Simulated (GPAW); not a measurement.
## Rb2Te (Fm-3m): G0W0 on several meshes in GPAW

How does the mesh move the gap of Rb2Te (Fm-3m)?

Program: GPAW 26.7.0. Level of theory: LDA and many-body steps on it, plane waves. Results are calculated unless marked as measured.

## Step 1: The starting structure

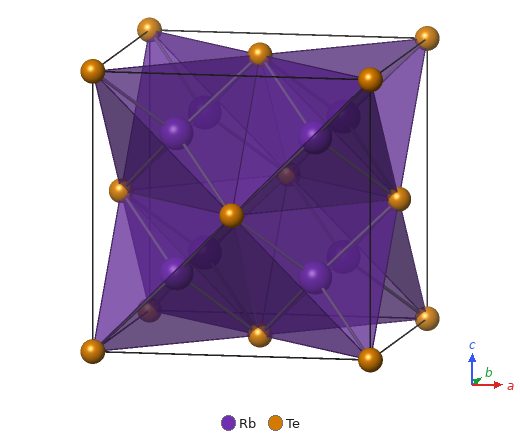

Start, viewed slightly off an axis; rubidium purple, tellurium orange. This picture shows the conventional cell, with its axes. Some periodic images of atoms are drawn too.

Coordinates:

```xyz
3
Lattice="0.0000 4.2811 4.2811 4.2811 0.0000 4.2811 4.2811 4.2811 0.0000" Properties=species:S:1:pos:R:3 pbc="T T T"
Rb    2.1406    2.1406    2.1406
Rb    6.4217    6.4217    6.4217
Te    0.0000    0.0000    0.0000
```

The cell and positions are those that the Materials Project relaxed with its own functionals (PBE, PBE+U or r2SCAN), kept fixed. Spin-orbit coupling is left out unless a step names it.

## Step 2: Empty states on the mesh, 2×2×2 mesh, 538 bands

This step: GPAW 26.7.0; DFT, LDA, plane waves, PAW.

The sums over transitions need many empty states on a uniform mesh; this step solves for them.

File run.py:

```python
import json
import numpy as np
from gpaw.mpi import world
from gpaw import GPAW

calc = GPAW('gs.gpw').fixed_density(kpts={'size': (2, 2, 2), 'gamma': True},
    parallel={'domain': 1, 'band': 1},
    txt='nscf.txt')
calc.diagonalize_full_hamiltonian(nbands=538)
calc.write('full.gpw', mode='all')
res = {}
kpts = calc.get_ibz_k_points()
res['kpts'] = kpts
res['eigenvalues'] = [calc.get_eigenvalues(kpt=k) for k in range(len(kpts))]
res['n_electrons'] = calc.get_number_of_electrons()

if world.rank == 0:
    with open('result.json', 'w') as f:
        json.dump(res, f, default=lambda x: x.tolist())
```

On the command line:

```
mpirun -n 3 gpaw python run.py
```

Numbers of over 12 decimals in the logs are rounded to 6 here.

The log of the run:

```text
Diagonalizing LCAO Hamiltonian
Converting LCAO to pw mode
convergence criteria:
- Maximum integral of absolute [eigenst]ate change: 4e-08 eV^2 / valence electron
maximum number of iterations: 100

SCF iterations
|iter     |     time |      energy | eigst |  dens |
|iter:   1|  |             | +1.34 |       |
|iter:   2|  |             | -0.29 |       |
|iter:   3|  |             | -1.06 |       |
[...]
|iter:  14|  |             | -6.74 |       |
|iter:  15|  |             | -7.14 |       |
|iter:  16|  |             | -7.42c|       |
SCF steps: 16
  __  _  _
 | _ |_)|_||  |
 |__||  | ||/\| - 26.7.0

Input parameters:
  mode=PW(ecut=450.000000),
  convergence={'density': 1e-06, 'bands': -3},
  gpts=array([30, 30, 30]),
  kpts=MonkhorstPack(size=(2, 2, 2), gamma=True),
  maxiter=100,
  nbands=19,
  occupations=Occupations(name='fermi-dirac', width=0.001, fixmagmom=False),
  parallel={'domain': 1, 'band': 1},
  xc=XC(name='LDA')
Matrix size: 3479x3479
# Writing to full.gpw (mode='all')
  [... matrices ...]

timing:  # [seconds]
  Total: 32.508  # ━━━━━━━━━━━━━━━━━━━━━━━━━━━━━━━━━━━━━━━━━━━━━━━━━━━━━━━━━━
```

Wall time 36 s (3 MPI ranks of Arm Neoverse V2, shared host); peak memory 2.8 GiB; 1.8 min of CPU time.

Numbers from this step:

```
gap                                                           : 1.654 eV
k of the valence top                                          : 0.5, 0.5, 0
k of the conduction bottom                                    : 0, 0, 0
least direct gap                                              : 1.857 eV
k points computed                                             : 3
lowest point of the top converged band, above the valence top : 124.3965 eV
```

On this mesh the gap is 1.654 eV.

## Step 3: 2×2×2

Now the one-shot GW correction: screening in the RPA, then the self-energy of the levels asked for.

This step: G0W0 on LDA, plane waves, PAW.

File run.py:

```python
import json
import numpy as np
from gpaw.mpi import world
from gpaw.response.g0w0 import G0W0

gw = G0W0('full.gpw',
    filename='gw',
    kpts=[0, 1],
    bands=(10, 14),
    ecut=39,
    nbands=86,
    integrate_gamma='WS',
    ppa=True)
gw.calculate()
res = {mode: {k: v for k, v in r.items() if k != 'sigma_eskwn'}
       for mode, r in gw.all_results.items()}

if world.rank == 0:
    with open('result.json', 'w') as f:
        json.dump(res, f, default=lambda x: x.tolist())
```

On the command line:

```
mpirun -n 4 gpaw python run.py
```

The log of the run:

```text
Using integrator: PointIntegrator
FrequencyGridDescriptor(from 0.000+0.000j to 0.000+27.211j eV, 2 points)
Nonperiodic BCs:  [False False False]
Using integrator: PointIntegrator
FrequencyGridDescriptor(from 0.000+0.000j to 0.000+27.211j eV, 2 points)
Nonperiodic BCs:  [False False False]
  ___  _ _ _
 |   || | | |
 | | || | | |
 |__ ||_____|
 |___|

BZ k-points: Symmetries present (total): 48

  [... matrices ...]
8 k-points: 2 x 2 x 2 Monkhorst-Pack grid + [1/4,1/4,1/4]
3 k-points in the irreducible part of the Brillouin zone
       k-points in crystal coordinates                weights
   0:     0.00000000    0.00000000    0.00000000          1/8
   1:     0.50000000    0.50000000    0.00000000          3/8
   2:     0.50000000    0.50000000    0.50000000          4/8

Distributing spins, k-points and bands (1 x 2 x 4) over 4 processes
Number of blocks: 1

Quasi particle states:
k-points (IBZ indices): [0, 1]
Band range: (10, 14)
  [... matrices ...]
Computational parameters:
Plane wave cut-off: 39 eV
Number of bands: 86
Coulomb cutoff: None
Broadening: 0.1 eV

fxc modes: GW
Kernel: RPA
Using Godby-Needs plasmon-pole approximation:
  Fitting energy: i*E0, E0 = 1.000 Hartree
Summing all q:

Calculating screened Coulomb potential
No Coulomb truncation
FrequencyGridDescriptor(from 0.000+0.000j to 0.000+27.211j eV, 2 points)
Removing empty qpoint cache files...

Calculating chi0 body with:
    Ground state adapter containing:
    Number of spins: 1
    Number of kpoints: 8
    Number of irreducible kpoints: 3
    Number of completely occupied states: 12
    Number of partially occupied states: 12
    Occupied states memory: 4.94384765625 M / cpu

    Linear response parametrization:
    q_c: [0.0, 0.0, 0.0]
    Number of frequency points: 2
    Planewave cutoff: 39.0
    Number of bands: 86
    Number of planewaves: 89
    Broadening (eta): 1e-06
    comm.size: 4
    kncomm.size: 4
    blockcomm.size: 1

    Memory estimate of potentially large arrays:
        chi0_wGG: 0.241730 M / cpu
Integrating chi0 body.

Symmetries of q_c:
    Direct symmetries (Uq -> q): 48
    Indirect symmetries (TUq -> q): 0
In total 48 allowed symmetries.

  [... matrices ...]
3 groups of equivalent kpoints. 62.5% reduction.

Integral kind: response function
Integrating chi0 head and wings.

Symmetries of q_c:
    Direct symmetries (Uq -> q): 48
    Indirect symmetries (TUq -> q): 0
In total 48 allowed symmetries.

  [... matrices ...]
3 groups of equivalent kpoints. 62.5% reduction.

Integral kind: response function wings

Calculating chi0 body with:
    Ground state adapter containing:
    Number of spins: 1
    Number of kpoints: 8
    Number of irreducible kpoints: 3
    Number of completely occupied states: 12
    Number of partially occupied states: 12
    Occupied states memory: 4.94384765625 M / cpu

    Linear response parametrization:
[... the further q-points ...]

Results:
f:      Occupation numbers
eps:     KS-eigenvalues [eV]
vxc:     KS vxc [eV]
exx:     Exact exchange [eV]
sigma:   Self-energies [eV]
dsigma:  Self-energy derivatives
Z:       Renormalization factors
qp:      QP-energies [eV]

k-point 0 (0): (0.000, 0.000, 0.000)                GW
band       f     eps     vxc     exx   sigma  dsigma       Z      qp
                                                                   GW
  10   1.000   0.752 -11.876 -14.229   1.639  -0.251   0.800   0.181
  11   1.000   0.752 -11.876 -14.229   1.640  -0.251   0.799   0.181
  12   0.000   2.609  -7.274  -3.640  -2.786  -0.195   0.837   3.319
  13   0.000   5.209  -7.958  -3.565  -3.045  -0.207   0.828   6.325

k-point 1 (1): (0.500, 0.500, 0.000)                GW
band       f     eps     vxc     exx   sigma  dsigma       Z      qp
                                                                   GW
  10   1.000   0.955 -12.522 -14.880   1.686  -0.251   0.799   0.418
  11   1.000   0.955 -12.522 -14.880   1.686  -0.251   0.799   0.418
  12   0.000   3.801  -6.010  -2.586  -2.762  -0.192   0.839   4.356
  13   0.000   4.727  -8.097  -3.811  -3.053  -0.206   0.829   5.750
```

It took 6.1 s on 4 MPI ranks; peak memory 1.3 GiB; 24 s of CPU time.

Numbers from this step:

```
G0W0 gap on the points computed              : 2.901 eV
least direct G0W0 gap on the computed points : 3.137 eV
Z at the valence top                         : 0.7994
Z at the conduction bottom                   : 0.8367
starting gap on the mesh                     : 1.654 eV
k of the valence top                         : 0.5, 0.5, 0
k of the conduction bottom                   : 0, 0, 0
```

The gap on the mesh goes from 1.65 eV to 2.90 eV, a correction of +1.25 eV.

## Step 4: Empty states on the mesh, 4×4×4 mesh, 96 bands

This step: DFT, LDA, plane waves, PAW.

File run.py:

```python
import json
import numpy as np
from gpaw.mpi import world
from gpaw import GPAW

calc = GPAW('gs.gpw').fixed_density(kpts={'size': (4, 4, 4), 'gamma': True},
    nbands=112,
    convergence={'bands': 96},
    txt='nscf.txt')
calc.write('full.gpw', mode='all')
res = {}
kpts = calc.get_ibz_k_points()
res['kpts'] = kpts
res['eigenvalues'] = [calc.get_eigenvalues(kpt=k) for k in range(len(kpts))]
res['n_electrons'] = calc.get_number_of_electrons()

if world.rank == 0:
    with open('result.json', 'w') as f:
        json.dump(res, f, default=lambda x: x.tolist())
```

On the command line:

```
mpirun -n 4 gpaw python run.py
```

The log of the run:

```text
Diagonalizing LCAO Hamiltonian
Converting LCAO to pw mode
convergence criteria:
- Maximum integral of absolute [eigenst]ate change: 4e-08 eV^2 / valence electron
maximum number of iterations: 100

SCF iterations
|iter     |     time |      energy | eigst |  dens |
|iter:   1|  |             | +3.95 |       |
|iter:   2|  |             | +2.65 |       |
|iter:   3|  |             | +1.48 |       |
[...]
|iter:  12|  |             | -6.95 |       |
|iter:  13|  |             | -7.29 |       |
|iter:  14|  |             | -7.84c|       |
SCF steps: 14
  __  _  _
 | _ |_)|_||  |
 |__||  | ||/\| - 26.7.0

Input parameters:
  mode=PW(ecut=450.000000),
  convergence={'bands': 96},
  gpts=array([30, 30, 30]),
  kpts=MonkhorstPack(size=(4, 4, 4), gamma=True),
  maxiter=100,
  nbands=112,
  occupations=Occupations(name='fermi-dirac', width=0.001, fixmagmom=False),
  parallel={},
  xc=XC(name='LDA')
# Writing to full.gpw (mode='all')
  [... matrices ...]

timing:  # [seconds]
  Total: 0.031  # ━━━━━━━━━━━━━━━━━━━━━━━━━━━━━━━━━━━━━━━━━━━━━━━━━━━━━━━━━━━
```

It took 19 s on 4 MPI ranks; peak memory 0.85 GiB.

This step gave:

```yaml
gap: 1.654 eV
k_of_the_valence_top: 0.5, 0.5, 0
k_of_the_conduction_bottom: 0, 0, 0
least_direct_gap: 1.857 eV
k_points_computed: 8
lowest_point_of_the_top_converged_band_above_the_valence_top: 34.23 eV
```

On this mesh the gap is 1.654 eV.

## Step 5: 4×4×4

This step: G0W0 on LDA, plane waves, PAW.

File run.py:

```python
import json
import numpy as np
from gpaw.mpi import world
from gpaw.response.g0w0 import G0W0

gw = G0W0('full.gpw',
    filename='gw',
    kpts=[0, 5],
    bands=(10, 14),
    ecut=39,
    nbands=86,
    integrate_gamma='WS',
    ppa=True)
gw.calculate()
res = {mode: {k: v for k, v in r.items() if k != 'sigma_eskwn'}
       for mode, r in gw.all_results.items()}

if world.rank == 0:
    with open('result.json', 'w') as f:
        json.dump(res, f, default=lambda x: x.tolist())
```

On the command line:

```
mpirun -n 4 gpaw python run.py
```

The log of the run:

```text
Using integrator: PointIntegrator
FrequencyGridDescriptor(from 0.000+0.000j to 0.000+27.211j eV, 2 points)
Nonperiodic BCs:  [False False False]
Using integrator: PointIntegrator
FrequencyGridDescriptor(from 0.000+0.000j to 0.000+27.211j eV, 2 points)
Nonperiodic BCs:  [False False False]
  ___  _ _ _
 |   || | | |
 | | || | | |
 |__ ||_____|
 |___|

BZ k-points: Symmetries present (total): 48

  [... matrices ...]
64 k-points: 4 x 4 x 4 Monkhorst-Pack grid + [1/8,1/8,1/8]
8 k-points in the irreducible part of the Brillouin zone
       k-points in crystal coordinates                weights
   0:     0.00000000    0.00000000    0.00000000          1/64
   1:     0.25000000    0.25000000    0.00000000          6/64
   2:     0.25000000    0.25000000    0.25000000          8/64
[...]
6:     0.50000000    0.50000000    0.25000000         24/64
   7:     0.50000000    0.50000000    0.50000000          4/64

Distributing spins, k-points and bands (1 x 2 x 4) over 4 processes
Number of blocks: 1

Quasi particle states:
k-points (IBZ indices): [0, 5]
Band range: (10, 14)
  [... matrices ...]
Computational parameters:
Plane wave cut-off: 39 eV
Number of bands: 86
Coulomb cutoff: None
Broadening: 0.1 eV

fxc modes: GW
Kernel: RPA
Using Godby-Needs plasmon-pole approximation:
  Fitting energy: i*E0, E0 = 1.000 Hartree
Summing all q:

Calculating screened Coulomb potential
No Coulomb truncation
FrequencyGridDescriptor(from 0.000+0.000j to 0.000+27.211j eV, 2 points)
Removing empty qpoint cache files...

Calculating chi0 body with:
    Ground state adapter containing:
    Number of spins: 1
    Number of kpoints: 64
    Number of irreducible kpoints: 8
    Number of completely occupied states: 12
    Number of partially occupied states: 12
[...]
Number of frequency points: 2
    Planewave cutoff: 39.0
    Number of bands: 86
    Number of planewaves: 89
    Broadening (eta): 1e-06
    comm.size: 4
    kncomm.size: 4
    blockcomm.size: 1

    Memory estimate of potentially large arrays:
        chi0_wGG: 0.241730 M / cpu
Integrating chi0 body.

Symmetries of q_c:
    Direct symmetries (Uq -> q): 48
    Indirect symmetries (TUq -> q): 0
In total 48 allowed symmetries.

  [... matrices ...]
8 groups of equivalent kpoints. 87.5% reduction.

Integral kind: response function
Integrating chi0 head and wings.

Symmetries of q_c:
    Direct symmetries (Uq -> q): 48
    Indirect symmetries (TUq -> q): 0
In total 48 allowed symmetries.

  [... matrices ...]
8 groups of equivalent kpoints. 87.5% reduction.

Integral kind: response function wings

Calculating chi0 body with:
    Ground state adapter containing:
    Number of spins: 1
    Number of kpoints: 64
    Number of irreducible kpoints: 8
    Number of completely occupied states: 12
    Number of partially occupied states: 12
    Occupied states memory: 4.94384765625 M / cpu

    Linear response parametrization:
[... the further q-points ...]

Results:
f:      Occupation numbers
eps:     KS-eigenvalues [eV]
vxc:     KS vxc [eV]
exx:     Exact exchange [eV]
sigma:   Self-energies [eV]
dsigma:  Self-energy derivatives
Z:       Renormalization factors
qp:      QP-energies [eV]

k-point 0 (0): (0.000, 0.000, 0.000)                GW
band       f     eps     vxc     exx   sigma  dsigma       Z      qp
                                                                   GW
  10   1.000   0.752 -11.876 -14.085   1.542  -0.250   0.800   0.218
  11   1.000   0.752 -11.876 -14.085   1.542  -0.250   0.800   0.219
  12   0.000   2.609  -7.274  -3.958  -2.522  -0.185   0.844   3.279
[...]
k-point 1 (5): (0.500, 0.500, 0.000)                GW
band       f     eps     vxc     exx   sigma  dsigma       Z      qp
                                                                   GW
[...]
12   0.000   3.801  -6.010  -2.661  -2.658  -0.185   0.844   4.384
  13   0.000   4.727  -8.097  -3.920  -2.932  -0.198   0.834   5.766
```

The job ended after 29 s (4 MPI ranks; peak memory 1.4 GiB).

This step gave:

| Quantity | Value |
| --- | --- |
| G0W0 gap on the points computed | 2.837 eV |
| least direct G0W0 gap on the computed points | 3.061 eV |
| Z at the valence top | 0.8006 |
| Z at the conduction bottom | 0.8436 |
| starting gap on the mesh | 1.654 eV |
| k of the valence top | 0.5, 0.5, 0 |
| k of the conduction bottom | 0, 0, 0 |

Against G0W0 in GPAW (2×2×2 mesh, 86 bands, screening to 39 eV, Godby-Needs plasmon pole), the gap moves by −0.063 eV.

## Step 6: Side by side

Times are wall times on 4 MPI ranks of Arm Neoverse V2, shared host, good to a factor of about two.

```tsv
run	mesh	bands	screening cutoff (eV)	DFT gap (eV)	gap on the mesh (eV)	direct (eV)	time
2×2×2	2×2×2	86	39	1.654	2.901	3.137	6.1 s
4×4×4	4×4×4	86	39	1.654	2.837	3.061	29 s
```

## Step 7: Outcome

```json
{
 "2×2×2": "2.901 eV",
 "4×4×4": "2.837 eV",
 "known limits": "not at the basis limit; no spin-orbit coupling; coarse k mesh"
}
```

What this shows: 4×4×4: −0.063 eV against 2×2×2. Bands and cutoff are finite, so the gap is not at the basis limit. The miss can reach some tenths of an eV and take either sign; the mesh is an error of its own. These stock PAW sets were not made for GW; the filled d or f shell of Te lies in the frozen core, which bears on start and correction. In the G0W0 runs levels were corrected at 2 k points alone, so a gap called «on the mesh» is the least over those, and an edge elsewhere would be missed. The 2×2×2 mesh is coarse for this cell, which bears on the long-range parts of exchange and screening. Mesh or cutoff lie under what a gap needs, so these runs test behaviour and cost; their gaps are not to be quoted. The many-body steps are scalar-relativistic: spin-orbit coupling is not in them.

[Paths, hosts, dates, memory and timing lines, banners, echoed tables and standing remarks are left out of the program output.]

[Logs are printed without paths, hosts, clocks, repeated set-up lines and the standing remarks that a program may print on its own settings, such as how far it seeks lower states.]

[Runs of the session that timed out or met a known fault of the program may be left out.]

[Hosts, paths, dates, database ids (printed as entryN), source tags and the programs' standing remarks are cut or masked in the printed files.]
